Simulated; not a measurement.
**MgSe+ (doublet): correlated methods under varied settings**

What do other methods and options give for MgSe+ (doublet) at this geometry, and how long do they take?

Computed with an electronic-structure code, Gaussian basis. Level: the settings change from run to run.

13 further runs of the same task are left out: 5 for a known fault of the program, 3 that didn't finish, 5 set aside as unsound or not needed.

### 1 The geometry

The geometry is a PBE0/def2-TZVP stationary point (not a proven minimum). No spin-orbit coupling is included. The filled d shell of Se may be among the frozen orbitals whatever the setting's name suggests; the logs give the count.

2 atoms, charge 1, spin multiplicity 2.

Atoms are counted from 1 here; the program's logs count them from 0.

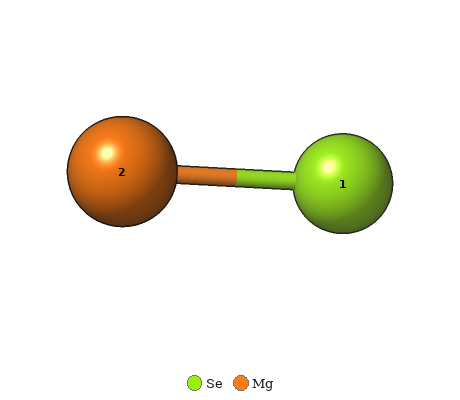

The geometry (selenium green, magnesium orange); atoms are numbered from 1 in the order of the file.

### 2 BCCD(T) on UHF/STO-3G

Contents of in.yaml:

```yaml
crystal:
  periodic: [false, false, false]
  atoms:
    - {symbol: Se, position_ang: [0.000000, 0.000000, 0.000000]}
    - {symbol: Mg, position_ang: [0.000000, 0.000000, 2.369500]}
basis:
  gaussian: {orbitals: STO-3G, fitting: {mean_field: def2-universal-jkfit}}
total_charge: 1
magnetization: {spin_polarized: true, initial_magnetization: 1}
correlation: {method: bccd_t, electrons: outside_noble_gas}
```

Started as:

```console
$ dft run in.yaml --threads 1 --pin off --events-out ev --progress --plain --max-ram 2393MiB
```

Output (excerpt; [...] marks lines left out):

```text
Functional definition: HF
  name "HF"
  cite "Fock, Z. Phys. 61, 126 (1930) doi:10.1007/BF01340294"
  parent pbe
[...]
378 factors; integrals over basis functions are off by at most 1.8e-2 eV
[...]
mean field -69948.15616717 eV, -2570.5473265802 hartree, gradient 1.4e-6 eV, S^2 0.835715; 15 other end points of the search recorded, 0 dependent functions left out
determinant -69948.15616717 eV, -2570.5473265802 hartree, with singles and doubles -69948.82125003 eV, -2570.5717679247 hartree
determinant -69947.11118446 eV, -2570.5089241740 hartree, with singles and doubles -69947.27053823 eV, -2570.5147803173 hartree
determinant -69946.36915136 eV, -2570.4816549608 hartree, with singles and doubles -69947.38804766 eV, -2570.5190987091 hartree
determinant -69945.52647666 eV, -2570.4506872365 hartree, with singles and doubles -69945.98899269 eV, -2570.4676843873 hartree
determinant -69945.07959774 eV, -2570.4342647393 hartree, with singles and doubles -69945.23804784 eV, -2570.4400876728 hartree
determinant -69944.78563480 eV, -2570.4234618005 hartree, with singles and doubles -69945.54798145 eV, -2570.4514775231 hartree
19 core orbitals not correlated: weight in the atoms' cores, before any rotation towards them, 0.999 or more for the frozen orbitals, at most 0.000 for the correlated occupied ones
reference -69948.15616717 eV, -2570.5473265802 hartree; 4, 3 occupied and 4, 5 virtual orbitals, 378 factors
second order -0.42269830 eV of doubles, -0.00000000 eV of singles
cycle   1  -0.66641194 eV  change   -1.3e-3 eV  update   1.3e-2
[...]
cycle  11  -0.65960701 eV  change    1.7e-6 eV  update   7.2e-6
perturbative correction -0.02923339 eV, -0.0010743072 hartree
Total energy: -69948.84500756 eV, -2570.5726409978 hartree
```

Run time: 2.7 s. Hardware: 1 thread of Arm Neoverse V1, shared host.

From the report: ⟨S²⟩ of the determinant 0.836 (pure doublet: 0.75); correlation -0.6888 eV; largest double amplitude 0.15.

### 3 BCCD(T) on UHF/cc-pVDZ

in.yaml: that of step 2 with these lines changed.

```diff
@@ -6,3 +6,3 @@
 basis:
-  gaussian: {orbitals: STO-3G, fitting: {mean_field: def2-universal-jkfit}}
+  gaussian: {orbitals: cc-pVDZ, point_charges: [{charge: 0.50, position_ang: [2.932, 0.126, -0.810]}]}
 total_charge: 1
@@ -10 +10,2 @@
 correlation: {method: bccd_t, electrons: outside_noble_gas}
+scf: {lower_state_search: off}
```

The command is unchanged.

Output (excerpt; [...] marks lines left out):

```text
Functional definition: HF
  name "HF"
  cite "Fock, Z. Phys. 61, 126 (1930) doi:10.1007/BF01340294"
  parent pbe
[...]
493 factors; integrals over basis functions are off by at most 6.3e-4 eV
[...]
mean field -70726.21940443 eV, -2599.1406231594 hartree, gradient 2.7e-6 eV, S^2 0.764638; 0 other end points of the search recorded, 0 dependent functions left out
19 core orbitals not correlated: weight in the atoms' cores, before any rotation towards them, 1.000 or more for the frozen orbitals, at most 0.000 for the correlated occupied ones
reference -70726.21940443 eV, -2599.1406231594 hartree; 4, 3 occupied and 22, 23 virtual orbitals, 493 factors
second order -2.73931526 eV of doubles, -0.00000000 eV of singles
cycle   1  -3.06807607 eV  change   -3.3e-1 eV  update   5.3e-2
[...]
cycle  13  -3.18227185 eV  change   -3.4e-6 eV  update   7.8e-6
perturbative correction -0.09009249 eV, -0.0033108380 hartree
Total energy: -70729.49176878 eV, -2599.2608803311 hartree
Checks for a lower state left out: stability, starts, cluster_reference, orbital_swaps, neighbouring_geometries, increment
```

It took 0.87 s on 1 thread of Arm Neoverse V1, shared host.

From the report: ⟨S²⟩ of the determinant 0.765 (pure doublet: 0.75); correlation -3.2724 eV; largest double amplitude 0.06.

### 4 NEVPT2(5,5)/def2-mTZVP

Contents of in.yaml:

```yaml
crystal:
  periodic: [false, false, false]
  atoms:
    - {symbol: Se, position_ang: [0.000000, 0.000000, 0.000000]}
    - {symbol: Mg, position_ang: [0.000000, 0.000000, 2.369500]}
basis:
  gaussian: {orbitals: def2-mTZVP, point_charges: [{charge: 0.50, position_ang: [3.797, 0.398, 0.593]}]}
total_charge: 1
magnetization: {spin_polarized: false, initial_magnetization: 1}
correlation: {method: sc_nevpt2, electrons: valence, active_space: {window: {electrons: 5, orbitals: 5}}}
accuracy: high
```

Same command.

Output:

```text
Functional definition: HF
  name "HF"
  cite "Fock, Z. Phys. 61, 126 (1930) doi:10.1007/BF01340294"
  parent pbe
  exchange = exact_x
  correlation = 0
803 factors; integrals over basis functions are off by at most 4.2e-9 eV
mean field evaluation 1: about -70724.7695 eV, gradient 2.2e1 eV
mean field evaluation 2: about -70724.7850 eV, gradient 2.2e1 eV
mean field evaluation 4: about -70726.3282 eV, gradient 1.1e0 eV
mean field evaluation 8: about -70726.3405 eV, gradient 7.5e-2 eV
mean field evaluation 16: about -70726.3406 eV, gradient 1.9e-8 eV
mean field evaluation 32: about -70726.3399 eV, gradient 1.9e-1 eV
mean field -70726.34064075 eV, -2599.1450785119 hartree, gradient 2.0e-8 eV, S^2 0.750000; 5 other end points of the search recorded, 0 dependent functions left out
reference -70726.34064075 eV, -2599.1450785119 hartree; 23, 22 occupied and 27, 28 virtual orbitals, 803 factors
state -70727.05633435 eV, -2599.1713797669 hartree
state -70727.05633435 eV, -2599.1713797669 hartree; corrected -70734.05242218 eV, -2599.4284812522 hartree
Total energy: -70734.05242218 eV, -2599.4284812522 hartree
```

It took 4 s on 1 thread of Arm Neoverse V1, shared host.

From the report: 100 determinants; active occupations 1.98, 1.96, 1.00, 0.04, 0.02.

### 5 CASSCF(7,4)/STO-3G

Contents of in.yaml:

```yaml
crystal:
  periodic: [false, false, false]
  atoms:
    - {symbol: Se, position_ang: [0.000000, 0.000000, 0.000000]}
    - {symbol: Mg, position_ang: [0.000000, 0.000000, 2.369500]}
basis:
  gaussian: {orbitals: STO-3G}
total_charge: 1
magnetization: {spin_polarized: false, initial_magnetization: 1}
correlation: {active_space: {window: {electrons: 7, orbitals: 4}}}
accuracy: high
```

Same command.

Output:

```text
Functional definition: HF
  name "HF"
  cite "Fock, Z. Phys. 61, 126 (1930) doi:10.1007/BF01340294"
  parent pbe
  exchange = exact_x
  correlation = 0
362 factors; integrals over basis functions are off by at most 4.7e-9 eV
mean field evaluation 1: about -69946.5951 eV, gradient 1.6e1 eV
mean field evaluation 2: about -69946.6152 eV, gradient 1.6e1 eV
mean field evaluation 4: about -69948.1041 eV, gradient 6.4e-1 eV
mean field evaluation 8: about -69948.1067 eV, gradient 3.2e-4 eV
mean field evaluation 16: about -69948.1067 eV, gradient 2.9e-5 eV
mean field -69948.10673358 eV, -2570.5455099296 hartree, gradient 2.5e-8 eV, S^2 0.750000; 2 other end points of the search recorded, 0 dependent functions left out
reference -69948.10673358 eV, -2570.5455099296 hartree; 23, 22 occupied and 4, 5 virtual orbitals, 362 factors
state -69948.10673358 eV, -2570.5455099296 hartree
Total energy: -69948.10673358 eV, -2570.5455099296 hartree
```

It took 0.39 s on 1 thread of Arm Neoverse V1, shared host.

From the report: 4 determinants; active occupations 2.00, 2.00, 2.00, 1.00. With so small a space the active step adds no correlation: the energy is the mean field's.

### 6 MP2 on UHF/def2-mTZVP

Contents of in.yaml:

```yaml
crystal:
  periodic: [false, false, false]
  atoms:
    - {symbol: Se, position_ang: [0.000000, 0.000000, 0.000000]}
    - {symbol: Mg, position_ang: [0.000000, 0.000000, 2.369500]}
basis:
  gaussian: {orbitals: def2-mTZVP}
total_charge: 1
magnetization: {spin_polarized: true, initial_magnetization: 1}
correlation: {method: mp2, electrons: valence}
accuracy: high
scf: {lower_state_search: light}
```

Launched as before.

Output (excerpt; [...] marks lines left out):

```text
Functional definition: HF
  name "HF"
  cite "Fock, Z. Phys. 61, 126 (1930) doi:10.1007/BF01340294"
  parent pbe
[...]
803 factors; integrals over basis functions are off by at most 4.2e-9 eV
[...]
mean field -70727.93468425 eV, -2599.2036585300 hartree, gradient 2.4e-8 eV, S^2 0.788455; 15 other end points of the search recorded, 0 dependent functions left out
10 core orbitals not correlated: weight in the atoms' cores, before any rotation towards them, 1.000 or more for the frozen orbitals, at most 0.000 for the correlated occupied ones
reference -70727.93468425 eV, -2599.2036585300 hartree; 13, 12 occupied and 27, 28 virtual orbitals, 803 factors
second order -7.52848043 eV of doubles, -0.00000000 eV of singles
Total energy: -70735.46316467 eV, -2599.4803250828 hartree
```

It took 4.3 s on 1 thread of Arm Neoverse V1, shared host.

From the report: ⟨S²⟩ of the determinant 0.788 (pure doublet: 0.75).

### 7 CCSD on UHF/def2-mTZVP

in.yaml: that of step 6 with these lines changed.

```diff
@@ -9,4 +9,3 @@
 magnetization: {spin_polarized: true, initial_magnetization: 1}
-correlation: {method: mp2, electrons: valence}
-accuracy: high
-scf: {lower_state_search: light}
+correlation: {method: ccsd, electrons: outside_noble_gas}
+scf: {lower_state_search: off}
```

The command is unchanged.

Output (excerpt; [...] marks lines left out):

```text
Functional definition: HF
  name "HF"
  cite "Fock, Z. Phys. 61, 126 (1930) doi:10.1007/BF01340294"
  parent pbe
[...]
472 factors; integrals over basis functions are off by at most 3.1e-4 eV
[...]
mean field -70727.93466272 eV, -2599.2036577389 hartree, gradient 3.1e-6 eV, S^2 0.788455; 0 other end points of the search recorded, 0 dependent functions left out
19 core orbitals not correlated: weight in the atoms' cores, before any rotation towards them, 1.000 or more for the frozen orbitals, at most 0.000 for the correlated occupied ones
reference -70727.93466272 eV, -2599.2036577389 hartree; 4, 3 occupied and 27, 28 virtual orbitals, 472 factors
second order -2.87177760 eV of doubles, -0.00000000 eV of singles
cycle   1  -3.19409095 eV  change   -3.2e-1 eV  update   5.3e-2
[...]
cycle  12  -3.33274573 eV  change    1.6e-6 eV  update   7.3e-6
Total energy: -70731.26740845 eV, -2599.3261338855 hartree
Checks for a lower state left out: stability, starts, cluster_reference, orbital_swaps, neighbouring_geometries, increment
```

Run time: 0.69 s. Hardware: 1 thread of Arm Neoverse V1, shared host.

From the report: ⟨S²⟩ of the determinant 0.788 (pure doublet: 0.75); correlation -3.3327 eV; T1 0.022; largest double amplitude 0.09.

### 8 NEVPT4(SD)(3,4)/STO-3G

Contents of in.yaml:

```yaml
crystal:
  periodic: [false, false, false]
  atoms:
    - {symbol: Se, position_ang: [0.000000, 0.000000, 0.000000]}
    - {symbol: Mg, position_ang: [0.000000, 0.000000, 2.369500]}
basis:
  gaussian: {orbitals: STO-3G}
total_charge: 1
magnetization: {spin_polarized: false, initial_magnetization: 1}
correlation: {method: fic_nevpt4_sd, electrons: outside_noble_gas, active_space: {window: {electrons: 3, orbitals: 4}}}
```

Same command.

Output:

```text
Functional definition: HF
  name "HF"
  cite "Fock, Z. Phys. 61, 126 (1930) doi:10.1007/BF01340294"
  parent pbe
  exchange = exact_x
  correlation = 0
256 factors; integrals over basis functions are off by at most 3.2e-4 eV
mean field evaluation 1: about -69946.5630 eV, gradient 1.6e1 eV
mean field evaluation 2: about -69946.5862 eV, gradient 1.6e1 eV
mean field evaluation 4: about -69948.0936 eV, gradient 6.3e-1 eV
mean field evaluation 8: about -69948.1066 eV, gradient 2.2e-4 eV
mean field evaluation 16: about -69948.1065 eV, gradient 4.0e-2 eV
mean field -69948.10662176 eV, -2570.5455058203 hartree, gradient 2.4e-6 eV, S^2 0.750000; 3 other end points of the search recorded, 0 dependent functions left out
reference -69948.10662176 eV, -2570.5455058203 hartree; 23, 22 occupied and 4, 5 virtual orbitals, 256 factors
state -69948.65396934 eV, -2570.5656204725 hartree
state -69948.65396934 eV, -2570.5656204725 hartree; corrected -69948.84105933 eV, -2570.5724959031 hartree
Total energy: -69948.84105933 eV, -2570.5724959031 hartree
```

Wall time 1.2 s (1 thread of Arm Neoverse V1, shared host).

From the report: 12 determinants; active occupations 1.92, 1.00, 0.08, 0.00.

### 9 BCCD/def2-SVP

Contents of in.yaml:

```yaml
crystal:
  periodic: [false, false, false]
  atoms:
    - {symbol: Se, position_ang: [0.000000, 0.000000, 0.000000]}
    - {symbol: Mg, position_ang: [0.000000, 0.000000, 2.369500]}
basis:
  gaussian: {orbitals: def2-SVP}
total_charge: 1
magnetization: {spin_polarized: false, initial_magnetization: 1}
hamiltonian: {xc: {name: PBE0}}
correlation: {method: bccd, electrons: valence}
output: {forces: true}
```

Launched as before.

Output (excerpt; [...] marks lines left out):

```text
Functional definition: PBE0
  name "PBE0"
  cite "Adamo & Barone, J. Chem. Phys. 110, 6158 (1999) doi:10.1063/1.478522"
  cite "Perdew, Burke & Ernzerhof, Phys. Rev. Lett. 77, 3865 (1996) doi:10.1103/PhysRevLett.77.3865"
  parent pbe
[...]
451 factors; integrals over basis functions are off by at most 3.7e-4 eV
[...]
mean field -70765.67671270 eV, -2600.5906524931 hartree, gradient 3.1e-6 eV, S^2 0.750000; 2 other end points of the search recorded, 0 dependent functions left out
[...]
10 core orbitals not correlated: weight in the atoms' cores, before any rotation towards them, 1.000 or more for the frozen orbitals, at most 0.000 for the correlated occupied ones
reference -70717.86772615 eV, -2598.8337046437 hartree; 13, 12 occupied and 27, 28 virtual orbitals, 451 factors
second order -6.43602596 eV of doubles, -0.24649203 eV of singles
cycle   1  -6.48136515 eV  change    1.9e-1 eV  update   6.5e-2
[...]
cycle  16  -6.67291226 eV  change   -5.1e-7 eV  update   4.8e-7
[...]
Total energy: -70724.54063841 eV, -2599.0789296463 hartree
Atom 0 at     0.000000     0.000000     0.000000 Å, force     0.000000     0.000000    -0.507487 eV/Å
Atom 1 at     0.000000     0.000000     2.369500 Å, force    -0.000000    -0.000000     0.507487 eV/Å
Dipole moment:     0.000000    -0.000000     2.229686 e Å
```

It took 16 s on 1 thread of Arm Neoverse V1, shared host.

From the report: correlation -6.6729 eV; largest double amplitude 0.07.

### 10 CCSDT(Q)/B on UHF/6-31G

Contents of in.yaml:

```yaml
crystal:
  periodic: [false, false, false]
  atoms:
    - {symbol: Se, position_ang: [0.000000, 0.000000, 0.000000]}
    - {symbol: Mg, position_ang: [0.000000, 0.000000, 2.369500]}
basis:
  gaussian: {orbitals: 6-31G}
total_charge: 1
magnetization: {spin_polarized: true, initial_magnetization: 1}
correlation: {method: ccsdt_q_b, electrons: outside_noble_gas, diis_vectors: 12}
```

The command is unchanged.

Output (excerpt; [...] marks lines left out):

```text
Functional definition: HF
  name "HF"
  cite "Fock, Z. Phys. 61, 126 (1930) doi:10.1007/BF01340294"
  parent pbe
[...]
666 factors; integrals over basis functions are off by at most 1.7e-7 eV
[...]
mean field -70717.96501797 eV, -2598.8372800522 hartree, gradient 2.8e-6 eV, S^2 0.827480; 21 other end points of the search recorded, 0 dependent functions left out
determinant -70717.96501797 eV, -2598.8372800522 hartree, with singles and doubles -70719.42882035 eV, -2598.8910737975 hartree
determinant -70717.43007527 eV, -2598.8176212705 hartree, with singles and doubles -70718.26534915 eV, -2598.8483170195 hartree
determinant -70716.78911716 eV, -2598.7940664944 hartree, with singles and doubles -70718.11941716 eV, -2598.8429541178 hartree
determinant -70716.03994393 eV, -2598.7665348859 hartree, with singles and doubles -70717.44137603 eV, -2598.8180365657 hartree
determinant -70715.61647218 eV, -2598.7509725861 hartree, with singles and doubles -70716.47960444 eV, -2598.7826921116 hartree
determinant -70715.43514013 eV, -2598.7443087563 hartree, with singles and doubles -70716.75644230 eV, -2598.7928657155 hartree
determinant -70714.97337426 eV, -2598.7273391735 hartree, with singles and doubles -70716.52227921 eV, -2598.7842603805 hartree
determinant -70714.56540413 eV, -2598.7123465477 hartree, with singles and doubles -70716.26185266 eV, -2598.7746898816 hartree
19 core orbitals not correlated: weight in the atoms' cores, before any rotation towards them, 1.000 or more for the frozen orbitals, at most 0.000 for the correlated occupied ones
reference -70717.96501797 eV, -2598.8372800522 hartree; 4, 3 occupied and 19, 20 virtual orbitals, 666 factors
second order -1.18014702 eV of doubles, -0.00000000 eV of singles
cycle   1  -1.33722975 eV  change   -1.6e-1 eV  update   7.6e-2
[...]
cycle  19  -1.56123082 eV  change    5.3e-7 eV  update   4.5e-7
perturbative correction 0.00013610 eV, 0.0000050015 hartree
Total energy: -70719.52611269 eV, -2598.8946492250 hartree
```

It took 13 s on 1 thread of Arm Neoverse V1, shared host.

From the report: ⟨S²⟩ of the determinant 0.827 (pure doublet: 0.75); correlation -1.5611 eV; T1 0.040; largest double amplitude 0.11.

### 11 The runs in one table

```tsv
level	correlated	functions	energy (eV)	time
BCCD(T) on UHF/STO-3G	outside noble gas	27	-69948.8450	2.7 s
BCCD(T) on UHF/cc-pVDZ (beside a point charge)	outside noble gas	45	-70729.4918	0.87 s
NEVPT2(5,5)/def2-mTZVP (beside a point charge)	valence	50	-70734.0524	4 s
CASSCF(7,4)/STO-3G		27	-69948.1067	0.39 s
MP2 on UHF/def2-mTZVP	valence	50	-70735.4632	4.3 s
CCSD on UHF/def2-mTZVP	outside noble gas	50	-70731.2674	0.69 s
NEVPT4(SD)(3,4)/STO-3G	outside noble gas	27	-69948.8411	1.2 s
BCCD/def2-SVP (on PBE0 orbitals)	valence	50	-70724.5406	16 s
CCSDT(Q)/B on UHF/6-31G	outside noble gas	42	-70719.5261	13 s
```

### 12 Results

| quantity | value |
| --- | --- |
| runs | 9 |
| quickest | CASSCF(7,4)/STO-3G, 0.39 s |
| slowest | BCCD/def2-SVP (on PBE0 orbitals), 16 s |

What this shows: Total energies in different bases, with other cores or another treatment of relativity can't be set against each other. BCCD/def2-SVP (on PBE0 orbitals) took 40 times as long as CASSCF(7,4)/STO-3G; the jobs differ in more than the method.
